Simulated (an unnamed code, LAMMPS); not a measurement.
**What do other settings change for glassy 72SiO2-23Al2O3-3MgO-3K2O (mol %) (134 atoms)?**

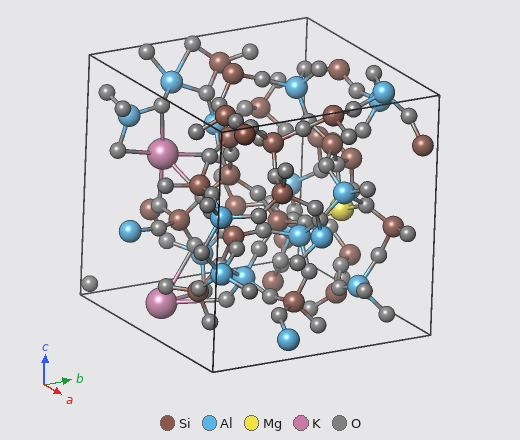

The cell (silicon brown, aluminium blue, magnesium yellow, potassium pink, oxygen grey). Bonds to atoms that aren't drawn are left out. Some periodic images of atoms are drawn too.

Density of this cell: 2.66 g/cm³. The cell holds 134 atoms: 28 Si, 18 Al, 1 Mg, 2 K and 85 O. Its edges and angles: a = 11.954 Å, b = 11.954 Å, c = 11.954 Å, α = 90.0°, β = 90.0°, γ = 90.0°. 134 atoms (28 Si, 18 Al, 1 Mg, 2 K, 85 O) placed at random at 2.47 g/cm³, melted at 4000 K for 10 ps at fixed volume with the Morse and Coulomb pair potential with partial charges (Pedone, Malavasi, Menziani, Cormack and Segre, J. Phys. Chem. B 110, 11780 (2006)). Quenched from 4000 K to 300 K at 25 K/ps and fixed volume, held 10 ps at zero pressure, then minimised at fixed cell.

Geometry: as in the input.

Reference run: Kohn-Sham DFT, PBE, PAW (set soft_2), plane waves (unnamed code), cutoff 420 eV, Γ point, fermi-dirac smearing of 0.025 eV.

| Quantity | Value |
| --- | --- |
| r.m.s. force component | 0.7429 eV/Å |
| pressure | 8.031 GPa |
| gap (highest filled to lowest empty level) | 3.79 eV |
| SCF cycles | 9 |
| time | 8.4 s on 8 threads of AMD EPYC 9R45, shared host |

Variants, in no order:
A. cutoff 200 eV
B. functional revPBE
C. support functions medium
D. own harder PAW set (930 eV)
E. r2SCAN+rVV10 (500 eV)

Q: Order the variants from the smallest to the largest r.m.s. change of the forces.

C, D, B, E, A.

| variant | Δ force, r.m.s. (meV/Å) | share of r.m.s. force (%) |
| --- | --- | --- |
| C. support functions medium | 0.67 | 0.0902 |
| D. own harder PAW set (930 eV) | 7.56 | 1.02 |
| B. functional revPBE | 41.5 | 5.58 |
| E. r2SCAN+rVV10 (500 eV) | 102 | 13.7 |
| A. cutoff 200 eV | 315 | 42.4 |

[Hosts, paths, dates, database ids (printed as entryN), source tags and the programs' standing remarks are cut or masked in the printed files.]
